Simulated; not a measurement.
# V_Na in NaGaSi2O6 (C2/c), charge −1

Aim: the structure, spin and electronic states of V_Na in NaGaSi2O6 (C2/c) with charge −1. The model is a cell of 40 host atoms with 1 Na taken out.

Calculated with an electronic-structure code; plane-wave PAW DFT, PBEsol; relaxation and single points of a defect supercell at fixed charge in a uniform background.

## (1) Set-up

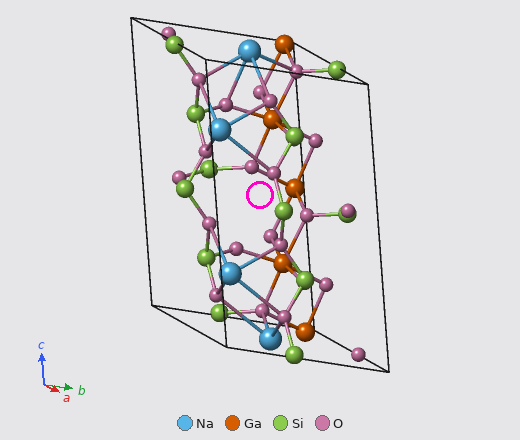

The starting structure, seen slightly off an axis (sodium blue, gallium orange, silicon green, oxygen pink). A ring marks the centre wherever it is empty. Bonds to atoms that aren't drawn are left out. Some periodic images of atoms are drawn too.

The cell holds 39 atoms: 3 Na, 4 Ga, 8 Si and 24 O. Its edges and angles: a = 6.483 Å, b = 6.483 Å, c = 10.578 Å, α = 103.0°, β = 103.0°, γ = 84.5°. It derives from NaGaSi2O6 (space group C2/c). Nearest the centre at fractional (0.300, 0.700, 0.625): O36 at 2.38 Å, O37 at 2.38 Å, O14 at 2.40 Å, O32 at 2.40 Å, O31 at 2.43 Å, O30 at 2.43 Å, O29 at 2.78 Å, O9 at 2.78 Å. The cell carries charge −1.

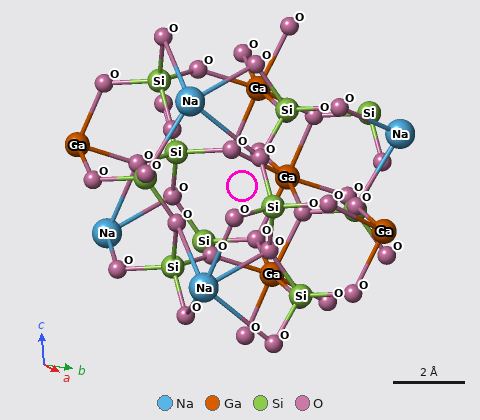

The atoms within 5 Å of the centre. A ring marks the centre wherever it is empty.

Known beforehand: the electronic dielectric constant, (3.09, 3.09, 3.12), and the static one, principal values (7.90, 7.97, 8.48), computed on the host (DFPT, PBEsol).

The cell's shortest repeat is 6.5 Å.

## (2) Geometry, PBEsol

The atoms start from small random displacements, which break the site symmetry. Forces are taken at the zone centre alone. The cell holds 1 electron more than the neutral one, with a uniform background that keeps it neutral on the whole.

The input, qm1.relax/input.yaml:

```yaml
crystal:
  lattice:
    - [4.79943929, -4.35896813, 0.00807315]
    - [4.79943929, 4.35896813, 0.00807315]
    - [-3.23626607, 0.0, 10.07128262]
  atoms:
    - { symbol: Na, position: [0.30018337, 0.69981663, 0.125] }
    - { symbol: Na, position: [0.69981663, 0.30018337, 0.375] }
    - { symbol: Ga, position: [0.90211284, 0.09788716, 0.125] }
    - { symbol: Ga, position: [0.09788716, 0.90211284, 0.375] }
    - { symbol: Si, position: [0.19917918, 0.38228882, 0.3652136] }
    - { symbol: Si, position: [0.80082082, 0.61771118, 0.1347864] }
    - { symbol: Si, position: [0.61771118, 0.80082082, 0.3847864] }
    - { symbol: Si, position: [0.38228882, 0.19917918, 0.1152136] }
    - { symbol: O, position: [0.63681277, 0.6568296, 0.49683284] }
    - { symbol: O, position: [0.3431704, 0.36318723, 0.25316716] }
    - { symbol: O, position: [0.36318723, 0.3431704, 0.00316716] }
    - { symbol: O, position: [0.6568296, 0.63681277, 0.24683284] }
    - { symbol: O, position: [0.38170265, 0.90166666, 0.34878119] }
    - { symbol: O, position: [0.09833334, 0.61829735, 0.40121881] }
    - { symbol: O, position: [0.61829735, 0.09833334, 0.15121881] }
    - { symbol: O, position: [0.90166666, 0.38170265, 0.09878119] }
    - { symbol: O, position: [0.96745061, 0.81010231, 0.18320698] }
    - { symbol: O, position: [0.18989769, 0.03254939, 0.06679302] }
    - { symbol: O, position: [0.03254939, 0.18989769, 0.31679302] }
    - { symbol: O, position: [0.81010231, 0.96745061, 0.43320698] }
    - { symbol: Na, position: [0.69981663, 0.30018337, 0.875] }
    - { symbol: Ga, position: [0.90211284, 0.09788716, 0.625] }
    - { symbol: Ga, position: [0.09788716, 0.90211284, 0.875] }
    - { symbol: Si, position: [0.19917918, 0.38228882, 0.8652136] }
    - { symbol: Si, position: [0.80082082, 0.61771118, 0.6347864] }
    - { symbol: Si, position: [0.61771118, 0.80082082, 0.8847864] }
    - { symbol: Si, position: [0.38228882, 0.19917918, 0.6152136] }
    - { symbol: O, position: [0.63681277, 0.6568296, 0.99683284] }
    - { symbol: O, position: [0.3431704, 0.36318723, 0.75316716] }
    - { symbol: O, position: [0.36318723, 0.3431704, 0.50316716] }
    - { symbol: O, position: [0.6568296, 0.63681277, 0.74683284] }
    - { symbol: O, position: [0.38170265, 0.90166666, 0.84878119] }
    - { symbol: O, position: [0.09833334, 0.61829735, 0.90121881] }
    - { symbol: O, position: [0.61829735, 0.09833334, 0.65121881] }
    - { symbol: O, position: [0.90166666, 0.38170265, 0.59878119] }
    - { symbol: O, position: [0.96745061, 0.81010231, 0.68320698] }
    - { symbol: O, position: [0.18989769, 0.03254939, 0.56679302] }
    - { symbol: O, position: [0.03254939, 0.18989769, 0.81679302] }
    - { symbol: O, position: [0.81010231, 0.96745061, 0.93320698] }
  host:
    repeats: [1, 1, 2]
    atoms:
      - { symbol: Na, position: [0.30018337, 0.69981663, 0.25] }
      - { symbol: Na, position: [0.69981663, 0.30018337, 0.75] }
      # ... 18 more atoms of the perfect host
total_charge: -1
basis:
  ecutwfc: 420
  xc_grid: 2
hamiltonian:
  xc: pbesol
  pseudopotentials: { kind: paw, paw: { folder: soft_1 }, xc_functional: pbe }
kpoints:
  mp_grid: { grid: [1, 1, 1] }
scf:
  occupations: { method: fixed }
  max_iter: 60
output:
  forces: true
  charged_corrections:
    epsilon: [3.09, 3.09, 3.12]
    static_epsilon: [[8.29, 0.0, -0.27], [0.0, 7.97, 0.0], [-0.27, 0.0, 8.09]]
    defect_position: [0.300183, 0.699817, 0.625]
relax:
  f_tol: 0.02
  max_steps: 80
  random_displacement: { seed: 9089 }
checkpoint:
  write: "../qm1.relax.run"
  compress: false
  write_wavefunctions: true
  write_every: 100000
```

Launch:

```bash
$ dft run input.yaml --threads 4 --pin off --max-ram 15073MiB --backend cpu --events-out ev --progress --plain --runs-dir out
```

Numbers of over 12 decimals in the logs are rounded to 6 here.

Log:

```text
[... repeated set-up lines and file paths are left out, and long positions are rounded to six places ...]
Engine: dft, aarch64-unknown-linux-gnu
Pseudopotentials: kind: paw
Pseudopotential: Na, paw, valence charge 9, recommended cutoff 420 eV (normal), soft_1/Na.paw
Pseudopotential: Ga, paw, valence charge 13, recommended cutoff 420 eV (normal), soft_1/Ga.paw
Pseudopotential: Si, paw, valence charge 4, recommended cutoff 420 eV (normal), soft_1/Si.paw
Pseudopotential: O, paw, valence charge 6, recommended cutoff 420 eV (normal), soft_1/O.paw
Functional definition: PBEsol
  exchange = pbesol_x
  correlation = pbesol_c
Crystal: 39 atoms, lattice volume = 421.622 Å³
Basis set: ecut = 420 eV, 8229 PW (Γ), exchange–correlation on 90×90×144 points (8 copies of the dense FFT grid, shifted against one another)
Bands: 167, of which v1, the nominal top of the filled ones, is band 128 counted from 1 (127 counted from 0)
Symmetry: 1 space group operations
k-points: 1
Non-local potential: Na, projectors of the file, l = 0: 3, l = 1: 2, l = 2: 1
Non-local potential: Ga, projectors of the file, l = 0: 2, l = 1: 2, l = 2: 3, l = 3: 1
Non-local potential: Si, projectors of the file, l = 0: 2, l = 1: 2, l = 2: 1
Non-local potential: O, projectors of the file, l = 0: 2, l = 1: 2, l = 2: 1
PAW form: soft (Blöchl's): semilocal exchange-correlation on the pseudo side does not see the compensation charge
PAW frozen core: Na, regenerated for the run's functional, and the local potential with it (the file was generated under x = pbe(κ = 0.804, μ = 0.219515), c = pbe(β = 0.066725))
PAW frozen core: Ga, regenerated for the run's functional, and the local potential with it (the file was generated under x = pbe(κ = 0.804, μ = 0.219515), c = pbe(β = 0.066725))
PAW frozen core: Si, regenerated for the run's functional, and the local potential with it (the file was generated under x = pbe(κ = 0.804, μ = 0.219515), c = pbe(β = 0.066725))
PAW frozen core: O, regenerated for the run's functional, and the local potential with it (the file was generated under x = pbe(κ = 0.804, μ = 0.219515), c = pbe(β = 0.066725))
PAW one-centre angular grid: Na, 110 points (default); XC on 64 Gauss nodes
PAW one-centre angular grid: Ga, 590 points (default); XC on 64 Gauss nodes
PAW one-centre angular grid: Si, 110 points (default); XC on 64 Gauss nodes
PAW one-centre angular grid: O, 110 points (default); XC on 64 Gauss nodes
Initial density: superposition of atomic densities (chi_scale 0.1, normalization cell, long waves kept (reshape's long-wave potential 0.61 eV rms))
Initial wavefunctions: pseudopotential atomic-orbital guess
Functional: x = pbesol(κ = 0.804, μ = 0.123457), c = pbesol(β = 0.046)
SCF iter   1: F=—  HF=-37872.146502 eV  |F-HF|=—  |Δ(HF+E_count)|=         —  Δρ=1.10e-1  dr2=4.02e1  ethr=3.10e-3  ⟨swp⟩=5.0  Hψ=543  notcnv=0  defer=36
preconditioner: auto → Resta (q_TF=auto, 2.511 Å⁻¹)  ε∞=3.2  [insulator: Δε(μ)=3.595 eV  Ē_g=19.390 eV  n_scr=124 (ndim 8)  ℏωp=28.6 eV  f_vac=0.014  ε∞_Penn≈3.2]
SCF iter   2: F=—  HF=-37861.062923 eV  |F-HF|=—  |Δ(HF+E_count)|=    1.11e1  Δρ=4.70e-2  dr2=6.37e0  ethr=3.10e-3  ⟨swp⟩=3.0  Hψ=312  notcnv=0  defer=36
SCF iter   3: F=—  HF=-37859.109240 eV  |F-HF|=—  |Δ(HF+E_count)|=    1.95e0  Δρ=1.65e-2  dr2=1.10e0  ethr=2.49e-3  ⟨swp⟩=2.0  Hψ=262  notcnv=0  defer=36
SCF iter   4: F=—  HF=-37858.844966 eV  |F-HF|=—  |Δ(HF+E_count)|=   2.64e-1  Δρ=4.33e-3  dr2=6.71e-2  ethr=4.30e-4  ⟨swp⟩=2.0  Hψ=270  notcnv=0  defer=37
SCF iter   5: F=—  HF=-37858.860101 eV  |F-HF|=—  |Δ(HF+E_count)|=   1.51e-2  Δρ=2.72e-3  dr2=2.48e-2  ethr=2.62e-5  ⟨swp⟩=3.0  Hψ=261  notcnv=0  defer=37
SCF iter   6: F=—  HF=-37858.857389 eV  |F-HF|=—  |Δ(HF+E_count)|=   2.71e-3  Δρ=8.46e-4  dr2=2.47e-3  ethr=9.69e-6  ⟨swp⟩=2.0  Hψ=242  notcnv=0  defer=37
SCF iter   7: F=—  HF=-37858.857558 eV  |F-HF|=—  |Δ(HF+E_count)|=   1.70e-4  Δρ=1.88e-4  dr2=1.44e-4  ethr=9.67e-7  ⟨swp⟩=2.0  Hψ=229  notcnv=0  defer=37
SCF iter   8: F=—  HF=-37858.857794 eV  |F-HF|=—  |Δ(HF+E_count)|=   2.35e-4  Δρ=1.64e-4  dr2=8.36e-5  ethr=5.62e-8  ⟨swp⟩=2.0  Hψ=249  notcnv=0  defer=37
SCF iter   9: F=-37858.857806 eV  HF=-37858.857801 eV  |F-HF|=4.40e-6  |Δ(HF+E_count)|=   7.66e-6  Δρ=3.42e-5  dr2=5.33e-6  ethr=3.91e-9  ⟨swp⟩=3.0  Hψ=673  notcnv=0
SCF 1 converged in 9 iterations: F = -37858.857806 eV  dr2 = 5.33e-6
  greatest PAW one-centre occupation: 0.999 electrons in one spin orbital (limit 2), on the Na atom at site 20 (counted from 0), in its partial waves of l = 0
relax step   1: F+E_penalty+E_count = -37858.85780580 eV  Δ(F+E_penalty+E_count) = +0.000e0 eV  max|allowed force component| = 6.050e0 eV/Å  Δτ_max = 0.0000 Å  (9 SCF iters, dr2 threshold 1.00e-5 eV, accepted)
[... the SCF cycles and remarks between the steps are left out from here to the last step ...]
relax step   2: F+E_penalty+E_count = -37860.65642512 eV  Δ(F+E_penalty+E_count) = -1.799e0 eV  max|allowed force component| = 3.596e0 eV/Å  Δτ_max = 0.0733 Å  (6 SCF iters, dr2 threshold 1.00e-4 eV, accepted)
relax step   3: F+E_penalty+E_count = -37861.56654480 eV  Δ(F+E_penalty+E_count) = -9.101e-1 eV  max|allowed force component| = 6.469e-1 eV/Å  Δτ_max = 0.1532 Å  (7 SCF iters, dr2 threshold 1.00e-4 eV, accepted)
relax step   4: F+E_penalty+E_count = -37861.68273748 eV  Δ(F+E_penalty+E_count) = -1.162e-1 eV  max|allowed force component| = 3.435e-1 eV/Å  Δτ_max = 0.0827 Å  (6 SCF iters, dr2 threshold 2.62e-5 eV, accepted)
relax step   5: F+E_penalty+E_count = -37861.69497277 eV  Δ(F+E_penalty+E_count) = -1.224e-2 eV  max|allowed force component| = 3.602e-2 eV/Å  Δτ_max = 0.0412 Å  (6 SCF iters, dr2 threshold 7.38e-6 eV, accepted)
SCF iter   1: F=—  HF=-37861.695993 eV  |F-HF|=—  |Δ(HF+E_count)|=         —  Δρ=8.64e-4  dr2=1.40e-3  ethr=8.39e-6  ⟨swp⟩=5.0  Hψ=337  notcnv=0  defer=37
SCF iter   2: F=—  HF=-37861.695651 eV  |F-HF|=—  |Δ(HF+E_count)|=   3.43e-4  Δρ=4.39e-4  dr2=3.99e-4  ethr=5.47e-7  ⟨swp⟩=2.0  Hψ=188  notcnv=0  defer=37
SCF iter   3: F=—  HF=-37861.695539 eV  |F-HF|=—  |Δ(HF+E_count)|=   1.11e-4  Δρ=1.07e-4  dr2=3.69e-5  ethr=1.56e-7  ⟨swp⟩=2.0  Hψ=254  notcnv=0  defer=35
SCF iter   4: F=—  HF=-37861.695828 eV  |F-HF|=—  |Δ(HF+E_count)|=   2.88e-4  Δρ=3.66e-5  dr2=4.42e-6  ethr=1.44e-8  ⟨swp⟩=2.0  Hψ=247  notcnv=0  defer=35
SCF iter   5: F=—  HF=-37861.695827 eV  |F-HF|=—  |Δ(HF+E_count)|=   2.15e-7  Δρ=1.02e-5  dr2=4.32e-7  ethr=1.73e-9  ⟨swp⟩=2.0  Hψ=228  notcnv=0  defer=35
SCF iter   6: F=-37861.695827 eV  HF=-37861.695827 eV  |F-HF|=4.03e-8  |Δ(HF+E_count)|=   1.73e-8  Δρ=4.88e-6  dr2=8.39e-8  ethr=3.91e-11  ⟨swp⟩=5.0  Hψ=596  notcnv=0
SCF 6 converged in 6 iterations: F = -37861.695827 eV  dr2 = 8.39e-8
relax step   6: F+E_penalty+E_count = -37861.69582726 eV  Δ(F+E_penalty+E_count) = -8.545e-4 eV  max|allowed force component| = 8.072e-3 eV/Å  Δτ_max = 0.0088 Å  (6 SCF iters, accepted)
NSCF: frozen V_eff on 1 k-points
the band table was solved once a step of the walk had ended and its energy, with any forces and stress, was formed, with the checks that follow a solve (892 applications of the Hamiltonian). They found nothing against the state; [...]
SCF converged after 6 iterations
Free energy (F): -37861.695827 eV
Harris-Foulkes:  -37861.695827 eV  (|F-HF|=4.03e-8)
Internal energy: -37861.695827 eV  (E = F + TS)
E sigma→0 (E₀):  -37861.695827 eV
Fermi energy:    5.275933 eV
--- Per-component energies (eV) ---
  E_band       = -1079.861244
  E_kinetic    = 5258.522765
  E_local      = -20569.764003  (includes V_loc(G=0)·N_el)
  E_nonlocal   = 1944.873903
  E_hartree    = 9160.614699
  E_xc         = -2522.678170
  E_vxc        = -2951.152233  (∫ρ·V_xc dr)
  E_paw        = -16476.675051  (= ΣΔE_a)
  E_vpaw       = -3083.591322  (= ΣTr[D̂ρ^β])
  E_aug_tail   = 0.018799  (compensation charges beyond the density's cutoff)
  E_ewald      = -14661.324162
  E_core_change = 4.715393  (= ΣΔE_core)
  E_smearing   = -0.000000  (= −TS)
  E_closure    = 0.000000  (closes the sum)
  E_deformation_potential = -14.881357  (in the stress; not in F)
  Σ components = -37861.695827   (vs F -37861.695827, Δ=0.00e0)
--- Forces (eV/Å), atoms counted from 1 ---
  atom   1  Na    -0.00002413     0.00205048    -0.00079204
  atom   2  Na    -0.00155249    -0.00107941    -0.00094693
  atom   3  Ga    -0.00115575     0.00807692     0.00037296
  atom   4  Ga     0.00187605     0.00042006    -0.00550292
  atom   5  Si     0.00500874    -0.00499742     0.00385756
  atom   6  Si    -0.00709579    -0.00244670     0.00272655
  atom   7  Si     0.00558965     0.00063355     0.00221457
  atom   8  Si     0.00478451    -0.00109935    -0.00401385
  atom   9  O     -0.00055593    -0.00099259     0.00009384
  atom  10  O     -0.00115249     0.00089233     0.00237406
  atom  11  O     -0.00183452    -0.00160821    -0.00111575
  atom  12  O      0.00306439    -0.00194909     0.00188060
  atom  13  O     -0.00369944     0.00646820    -0.00007733
  atom  14  O     -0.00154870     0.00057569    -0.00395303
  atom  15  O      0.00254694    -0.00301432     0.00149320
  atom  16  O     -0.00099870    -0.00068869    -0.00082155
  atom  17  O      0.00307519    -0.00408199     0.00065659
  atom  18  O     -0.00224098    -0.00321909    -0.00030866
  atom  19  O     -0.00279870     0.00216630     0.00211191
  atom  20  O      0.00140877    -0.00173325     0.00445460
  atom  21  Na     0.00141530    -0.00181165     0.00106187
  atom  22  Ga    -0.00013570     0.00054238     0.00038826
  atom  23  Ga    -0.00280738     0.00174849     0.00628646
  atom  24  Si    -0.00571724    -0.00011849     0.00008917
  atom  25  Si     0.00327700    -0.00052462     0.00398198
  atom  26  Si    -0.00139966    -0.00483483    -0.00414246
  atom  27  Si    -0.00380929     0.00040505    -0.00440333
  atom  28  O     -0.00034297     0.00018541    -0.00374009
  atom  29  O      0.00037309    -0.00216365    -0.00030046
  atom  30  O     -0.00094152     0.00183872    -0.00007921
  atom  31  O      0.00020211     0.00288922     0.00090512
  atom  32  O      0.00213445     0.00220441     0.00322200
  atom  33  O      0.00248709     0.00529391     0.00047316
  atom  34  O     -0.00309539     0.00105045     0.00363016
  atom  35  O      0.00315803     0.00147159    -0.00369677
  atom  36  O     -0.00424181    -0.00139741    -0.00248299
  atom  37  O      0.00618810    -0.00169479     0.00129873
  atom  38  O     -0.00143504    -0.00204821    -0.00446034
  atom  39  O      0.00206134     0.00276305    -0.00271933
  max |Σ_I F_I| component: 1.72e-4 eV/Å
--- Charged-cell corrections in eV (Makov–Payne, q = -1.000 e, ε = [[8.290, 0.000, -0.270], [0.000, 7.970, 0.000], [-0.270, 0.000, 8.090]]) ---
  F (periodic)     = -37861.695827  (uncorrected; the corrections below are reported, never added to it)
  E_corr1          = +0.311193  (monopole, q²α_M/2ε̄L, of the cell on which ε is isotropic)
  F Makov-Payne    = -37861.384635  (F + E_corr1; no measured alignment; for a localised charge, not one spread in a band: unchecked)
  no potential alignment in this run, which stands beside a crystal: run the host's input off dft write-host-input, and read the two finished runs by dft place-levels (neither reads a slab, a wire or a sheet, whose cell leaves a vacuum)
--- Band table (eV) ---
  k-point 0: bands = ["-43.1819", "-43.1143", "-43.1140", "-15.3251", [... 159 left out ...] "16.7516", "16.8436", "16.9273", "16.9425"]
--- Relaxed structure (6 steps of the walk, 6 accepted, 0 SCFs on fresh bases) ---
  F+E_penalty+E_count = -37861.69582726 eV   max|allowed force component| = 8.072e-3 eV/Å
  atoms:
    - { symbol: Na, position: [0.300572, 0.701143, 0.124341] }
    - { symbol: Na, position: [0.701249, 0.301375, 0.376478] }
    - { symbol: Ga, position: [0.904613, 0.097111, 0.124315] }
    - { symbol: Ga, position: [0.101221, 0.898231, 0.378768] }
    - { symbol: Si, position: [0.199216, 0.383821, 0.364703] }
    - { symbol: Si, position: [0.802176, 0.618865, 0.135342] }
    - { symbol: Si, position: [0.619151, 0.799650, 0.385680] }
    - { symbol: Si, position: [0.382846, 0.199567, 0.113323] }
    - { symbol: O, position: [0.644385, 0.654270, 0.495835] }
    - { symbol: O, position: [0.341380, 0.363670, 0.250408] }
    - { symbol: O, position: [0.363118, 0.345738, 0.002604] }
    - { symbol: O, position: [0.655954, 0.638541, 0.246030] }
    - { symbol: O, position: [0.381576, 0.895386, 0.348362] }
    - { symbol: O, position: [0.086949, 0.614194, 0.391202] }
    - { symbol: O, position: [0.620154, 0.103398, 0.151702] }
    - { symbol: O, position: [0.898355, 0.381553, 0.096941] }
    - { symbol: O, position: [0.967994, 0.811830, 0.183354] }
    - { symbol: O, position: [0.189905, 0.033705, 0.065308] }
    - { symbol: O, position: [0.035039, 0.187920, 0.314590] }
    - { symbol: O, position: [0.809736, 0.967892, 0.431696] }
    - { symbol: Na, position: [0.700291, 0.300475, 0.872168] }
    - { symbol: Ga, position: [0.904931, 0.096757, 0.624322] }
    - { symbol: Ga, position: [0.103505, 0.900485, 0.869880] }
    - { symbol: Si, position: [0.202012, 0.382573, 0.862957] }
    - { symbol: Si, position: [0.800167, 0.619254, 0.636521] }
    - { symbol: Si, position: [0.617905, 0.802447, 0.883953] }
    - { symbol: Si, position: [0.382428, 0.201552, 0.612131] }
    - { symbol: O, position: [0.638061, 0.660345, 0.998271] }
    - { symbol: O, position: [0.347400, 0.357356, 0.752809] }
    - { symbol: O, position: [0.367482, 0.338561, 0.497553] }
    - { symbol: O, position: [0.663182, 0.634169, 0.751107] }
    - { symbol: O, position: [0.387529, 0.914688, 0.857438] }
    - { symbol: O, position: [0.106303, 0.620154, 0.900291] }
    - { symbol: O, position: [0.619394, 0.102067, 0.647763] }
    - { symbol: O, position: [0.899667, 0.382292, 0.600886] }
    - { symbol: O, position: [0.960941, 0.816737, 0.684825] }
    - { symbol: O, position: [0.184963, 0.040743, 0.563838] }
    - { symbol: O, position: [0.033794, 0.191967, 0.816947] }
    - { symbol: O, position: [0.813796, 0.966651, 0.934060] }
```

Run time: 11 s. Hardware: 4 threads of Arm Neoverse V1, shared host; peak memory 0.58 GiB.

(Part 1 of 2 ends here.)

[Logs are printed without paths, hosts, clocks, repeated set-up lines and the standing remarks that a program may print on its own settings, such as how far it seeks lower states.]

[Hosts, paths, dates, database ids (printed as entryN), source tags and the programs' standing remarks are cut or masked in the printed files.]

[A defect's name tells the site on which it was built; relaxed atoms can leave that site.]

[For some hosts the program warned that the k-mesh of the response run may be too coarse for force constants and the static dielectric constant; such warnings are not shown here.]
